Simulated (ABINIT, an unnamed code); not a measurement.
**KIO3 (R3): G0W0 with ABINIT, start to end**

How does a plane-wave GW calculation on KIO3 (R3) run from the first input to the gap?

Program: ABINIT 10.8.3. Level of theory: PBEsol and many-body steps on it, plane waves. Results are calculated unless marked as measured.

### Step 1. The structure

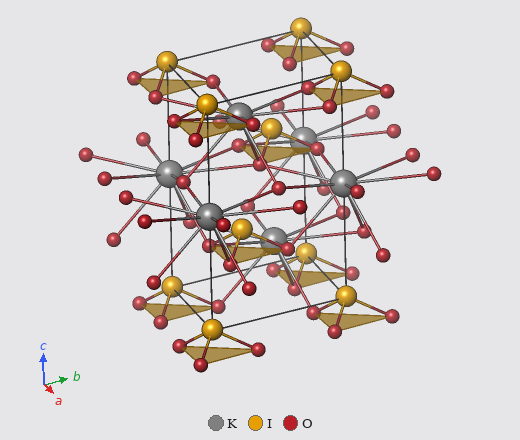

Start, viewed slightly off an axis; potassium grey, iodine orange, oxygen red. This picture shows the conventional cell, with its axes. Some periodic images of atoms are drawn too.

The cell and positions are those that the Materials Project relaxed with its own functionals (PBE, PBE+U or r2SCAN), kept fixed. Spin-orbit coupling is left out unless a step names it.

### Step 2. Ground state

This step: ABINIT 10.8.3; DFT, PBEsol, plane waves, norm-conserving pseudopotentials.

The ground-state density comes first.

run.abi reads:

```
acell 3*1.0 Angstrom
rprim 
  3.155098949409 1.821597227778 2.678999402088
  -3.155098949409 1.821597227778 2.678999402088
  0.000000000000 -3.643194455506 2.678999402123
ntypat 3
znucl 19 53 8
natom 5
typat 1 2 3 3 3
xred 
  0.505789000000 0.505789000000 0.505789000000
  0.004742000000 0.004742000000 0.004742000000
  0.599984000000 0.035378000000 0.057337000000
  0.035378000000 0.057337000000 0.599984000000
  0.057337000000 0.599984000000 0.035378000000
pp_dirpath "pseudos"
pseudos "K.upf, I.upf, O.upf"
ecut 36
ngkpt 4 4 4
nshiftk 1
shiftk 0 0 0
kptopt 1
chksymbreak 0
nband 23
occopt 1
tolvrs 1e-10
nstep 60
prtwf 0
optforces 0
optstress 0
indata_prefix "in"
outdata_prefix "out"
tmpdata_prefix "tmp"
```

Started as:

```console
OMP_NUM_THREADS=1 mpirun -n 4 abinit run.abi > log
```

Numbers of over 12 decimals in the logs are rounded to 6 here.

The log of the run:

```text
.Version 10.8.3 of ABINIT. v10.8.2 released Aug 2026.

 Symmetries : space group R3 (#146); Bravais hR (rhombohedral)
================================================================================
 Values of the parameters that define the memory need of the present run
     intxc =       0    ionmov =       0      iscf =       7    lmnmax =       6
     lnmax =       6     mgfft =      48  mpssoang =       3    mqgrid =    3001
     natom =       5  nloc_mem =       1    nspden =       1   nspinor =       1
    nsppol =       1      nsym =       3    n1xccc =    2501    ntypat =       3
    occopt =       1   xclevel =       2
-    mband =          23        mffmem =           1         mkmem =           4
       mpw =        6464          nfft =      110592          nkpt =          14
================================================================================
  Rough estimation (10% accuracy) of disk space for files :
================================================================================

--------------------------------------------------------------------------------
------------- Echo of variables that govern the present computation ------------
--------------------------------------------------------------------------------
 -outvars: echo values of preprocessed input variables --------
            acell      1.8897261259E+00  1.8897261259E+00  1.8897261259E+00 Bohr

      chksymbreak           0
             ecut      3.60000000E+01 Hartree
-          fftalg         312

              ixc     -116133
              kpt      0.00000000E+00  0.00000000E+00  0.00000000E+00
                       2.50000000E-01  0.00000000E+00  0.00000000E+00
                       5.00000000E-01  0.00000000E+00  0.00000000E+00
                       2.50000000E-01  2.50000000E-01  0.00000000E+00
                       5.00000000E-01  2.50000000E-01  0.00000000E+00
                      -2.50000000E-01  2.50000000E-01  0.00000000E+00
                       2.50000000E-01  5.00000000E-01  0.00000000E+00
                       5.00000000E-01  5.00000000E-01  0.00000000E+00
                       2.50000000E-01  2.50000000E-01  2.50000000E-01
                       5.00000000E-01  2.50000000E-01  2.50000000E-01
                      -2.50000000E-01  2.50000000E-01  2.50000000E-01
[...]
kptrlatt        4    0    0      0    4    0      0    0    4
          kptrlen      3.41825527E+01
P           mkmem           4
            natom           5
            nband          23
            ngfft          48      48      48
             nkpt          14
            nstep          60
             nsym           3
           ntypat           3
              occ      2.000000  2.000000  2.000000  2.000000  2.000000  2.000000
                       2.000000  2.000000  2.000000  2.000000  2.000000  2.000000
                       2.000000  2.000000  2.000000  2.000000  2.000000  0.000000
                       0.000000  0.000000  0.000000  0.000000  0.000000
        optforces           0
        optstress           0
            prtwf           0
            rprim      3.1550989494E+00  1.8215972278E+00  2.6789994021E+00
[...]
spgroup         146

           tolvrs      1.00000000E-10

             xred      5.0578900000E-01  5.0578900000E-01  5.0578900000E-01
[...]
znucl       19.00000   53.00000    8.00000

================================================================================

 chkinp: Checking input parameters for consistency.

================================================================================
== DATASET  1 ==================================================================
-   mpi_nproc: 4, omp_nthreads: 1 (-1 if OMP is not activated)

--- !DatasetInfo
iteration_state: {dtset: 1, }
dimensions: {natom: 5, nkpt: 14, mband: 23, nsppol: 1, nspinor: 1, nspden: 1, mpw: 6464, }
cutoff_energies: {ecut:  36.0, pawecutdg:  -1.0, }
electrons: {nelect:   3.40000000E+01, charge:   0.00000000E+00, occopt:   1.00000000E+00, tsmear:   1.00000000E-02, }

 Real(R)+Recip(G) space primitive vectors, cartesian coordinates (Bohr,Bohr^-1):
 R(1)=  5.9622729  3.4423199  5.0625752  G(1)=  0.0838606  0.0484170  0.0658426
 R(2)= -5.9622729  3.4423199  5.0625752  G(2)= -0.0838606  0.0484170  0.0658426
 R(3)=  0.0000000 -6.8846397  5.0625752  G(3)=  0.0000000 -0.0968339  0.0658426
 Unit cell volume ucvol=  6.2342729E+02 bohr^3
 Angles (23,13,12)=  8.84851769E+01  8.84851769E+01  8.84851769E+01 degrees

 getcut: wavevector=  0.0000  0.0000  0.0000  ngfft=  48  48  48
         ecut(hartree)=     36.000   => boxcut(ratio)=   2.08007

--- Pseudopotential description ------------------------------------------------
- K Generated using ONCVPSP code by D. R. Hamann
- 19.00000   9.00000  180301                  znucl, zion, pspdat
12 -116133 2 -1 2250                          pspcod,pspxc,lmax,lloc,mmax
     nproj     2     2     2
  pspatm : epsatm=    8.32504554
         --- l  ekb(1:nproj) -->
[...]
pspatm: atomic psp has been read  and splines computed

- I Generated using ONCVPSP code by D. R. Hamann
- 53.00000   7.00000  180301                  znucl, zion, pspdat
12 -116133 2 -1 1182                          pspcod,pspxc,lmax,lloc,mmax
     nproj     2     2     2
  pspatm : epsatm=   18.14238455
         --- l  ekb(1:nproj) -->
[...]
pspatm: atomic psp has been read  and splines computed

- O Generated using ONCVPSP code by D. R. Hamann
-  8.00000   6.00000  180301                  znucl, zion, pspdat
12 -116133 2 -1 936                           pspcod,pspxc,lmax,lloc,mmax
     nproj     2     2     1
  pspatm : epsatm=    6.22910120
         --- l  ekb(1:nproj) -->
[...]
2   -1.335834
 pspatm: atomic psp has been read  and splines computed

   1.53526095E+03                                ecore*ucvol(ha*bohr**3)
--------------------------------------------------------------------------------

_setup2: Arith. and geom. avg. npw (full set) are    6431.734    6431.718

================================================================================

--- !BeginCycle
iteration_state: {dtset: 1, }
solver: {iscf: 7, nstep: 60, nline: 4, wfoptalg: 0, }
tolerances: {tolvrs: 1.00E-10, }

     iter   Etot(hartree)      deltaE(h)  residm     vres2
 ETOT  1  -91.760865643986    -9.176E+01 1.068E-01 1.610E+03
 ETOT  2  -91.594489634455     1.664E-01 1.121E-02 1.933E+03
 ETOT  3  -92.307006322675    -7.125E-01 1.682E-02 4.042E+01
 ETOT  4  -92.320970714200    -1.396E-02 3.641E-03 4.847E-01
 ETOT  5  -92.321016891808    -4.618E-05 1.785E-03 3.309E-02
 ETOT  6  -92.321019015016    -2.123E-06 1.770E-03 8.950E-03
 ETOT  7  -92.321020173390    -1.158E-06 1.126E-03 5.053E-04
 ETOT  8  -92.321020234082    -6.069E-08 9.731E-04 2.190E-05
 ETOT  9  -92.321020235282    -1.199E-09 5.153E-04 1.141E-06
 ETOT 10  -92.321020235439    -1.574E-10 4.177E-04 8.158E-08
 ETOT 11  -92.321020235442    -2.899E-12 1.991E-04 4.204E-09
 ETOT 12  -92.321020235442    -3.837E-13 2.468E-04 2.747E-10
 ETOT 13  -92.321020235441     1.052E-12 1.331E-04 2.035E-11

 At SCF step   13       vres2   =  2.03E-11 < tolvrs=  1.00E-10 =>converged.

--- !ResultsGS
iteration_state: {dtset: 1, }
comment   : Summary of ground state results
lattice_vectors:
- [  5.9622729,   3.4423199,   5.0625752, ]
- [ -5.9622729,   3.4423199,   5.0625752, ]
- [  0.0000000,  -6.8846397,   5.0625752, ]
lattice_lengths: [   8.54564,    8.54564,    8.54564, ]
lattice_angles: [ 88.485,  88.485,  88.485, ] # degrees, (23, 13, 12)
lattice_volume:   6.2342729E+02
convergence: {deltae:  1.052E-12, res2:  2.035E-11, residm:  1.331E-04, diffor:  0.000E+00, }
etotal    :  -9.23210202E+01
entropy   :   0.00000000E+00
fermie    :   7.03256829E-02
cartesian_stress_tensor: null
pressure_GPa: null
xred      :
- [  5.0579E-01,   5.0579E-01,   5.0579E-01,  K]
- [  4.7420E-03,   4.7420E-03,   4.7420E-03,  I]
- [  5.9998E-01,   3.5378E-02,   5.7337E-02,  O]
- [  3.5378E-02,   5.7337E-02,   5.9998E-01,  O]
- [  5.7337E-02,   5.9998E-01,   3.5378E-02,  O]
cartesian_forces: null
force_length_stats: {min: null, max: null, mean: null, }

 Integrated electronic density in atomic spheres:
 ------------------------------------------------
 Atom  Sphere_radius  Integrated_density
[...]
================================================================================

 ----iterations are completed or convergence reached----

 Mean square residual over all n,k,spin=   98.849E-08; max=  13.309E-05
 reduced coordinates (array xred) for    5 atoms
       0.505789000000      0.505789000000      0.505789000000
       0.004742000000      0.004742000000      0.004742000000
       0.599984000000      0.035378000000      0.057337000000
       0.035378000000      0.057337000000      0.599984000000
       0.057337000000      0.599984000000      0.035378000000
 rms dE/dt=  0.0000E+00; max dE/dt=  0.0000E+00; dE/dt below (all hartree)
    1       0.000000000000      0.000000000000      0.000000000000
    2       0.000000000000      0.000000000000      0.000000000000
    3       0.000000000000      0.000000000000      0.000000000000
    4       0.000000000000      0.000000000000      0.000000000000
    5       0.000000000000      0.000000000000      0.000000000000

 cartesian coordinates (angstrom) at end:
    1      0.000000     2.529e-11     4.065025
    2     -0.000000     2.4e-13     0.038111
    3      1.781388     0.948484     1.855740
    4     -0.069283    -2.016969     1.855740
    5     -1.712105     1.068485     1.855740
 length scales=  1.889726125908  1.889726125908  1.889726125908 bohr
              =  1.000000000000  1.000000000000  1.000000000000 angstroms
 prteigrs : about to open file out_EIG
 Fermi (or HOMO) energy (hartree) =   0.07033   Average Vxc (hartree)=  -0.33484
 Eigenvalues (hartree) for nkpt=  14  k points:
 kpt#   1, nband= 23, wtk=  0.01563, kpt=  0.0000  0.0000  0.0000 (reduced coord)
  -0.95836   -0.66457   -0.55324   -0.55324   -0.35395   -0.35329   -0.35329   -0.28117
  -0.15651   -0.15651   -0.14885    0.01236    0.01236    0.02216    0.02252    0.02252
   0.03197    0.25146    0.30771    0.30771    0.32727    0.34716    0.34716
 prteigrs : prtvol=0 or 1, do not print more k-points.

--- !EnergyTerms
iteration_state     : {dtset: 1, }
comment             : Components of total free energy in Hartree
kinetic             :  4.61900577187511E+01
hartree             :  2.34748995036791E+01
xc                  : -2.26186048866772E+01
Ewald energy        : -6.29363404063826E+01
psp_core            :  2.46261427473818E+00
local_psp           : -7.75928578422372E+01
non_local_psp       : -1.30078859731260E+00
total_energy        : -9.23210202354412E+01
total_energy_eV     : -2.51218294024962E+03
band_energy         : -8.71729451903825E+00

== END DATASET(S) ==============================================================
================================================================================

 -outvars: echo values of variables after computation  --------
           etotal     -9.2321020235E+01
            nband          23
             nkpt          14
          spgroup         146
 [... the other variables as echoed above ...]

 Calculation completed.
```

Run time: 24 s. Hardware: 4 MPI ranks of Arm Neoverse V2, shared host; peak memory 0.36 GiB; 94 s of CPU time.

This step gave:

| Quantity | Value |
| --- | --- |
| total energy | -2512.1829 eV |
| gap | 2.457 eV |
| k of the valence top | 0.5, 0.5, 0.5 |
| k of the conduction bottom | 0.5, 0.5, 0.5 |
| least direct gap | 2.457 eV |

The gap is direct, at (0.500, 0.500, 0.500).

(Part 1 of 3 ends here.)

[Paths, hosts, dates, memory and timing lines, banners, echoed tables and standing remarks are left out of the program output.]

[Logs are printed without paths, hosts, clocks, repeated set-up lines and the standing remarks that a program may print on its own settings, such as how far it seeks lower states.]

[Runs of the session that timed out or met a known fault of the program may be left out.]

[Hosts, paths, dates, database ids (printed as entryN), source tags and the programs' standing remarks are cut or masked in the printed files.]

[G0W0 gaps are taken among the corrected bands and points alone; a level outside them can change the order at an edge.]

[Where the unnamed code stands beside ABINIT at settings called matched, ABINIT's density can come from a denser mesh and the files from another edition; pairs whose starting gaps differed by over 0.03 eV were left out, so agreement reads better than it is.]
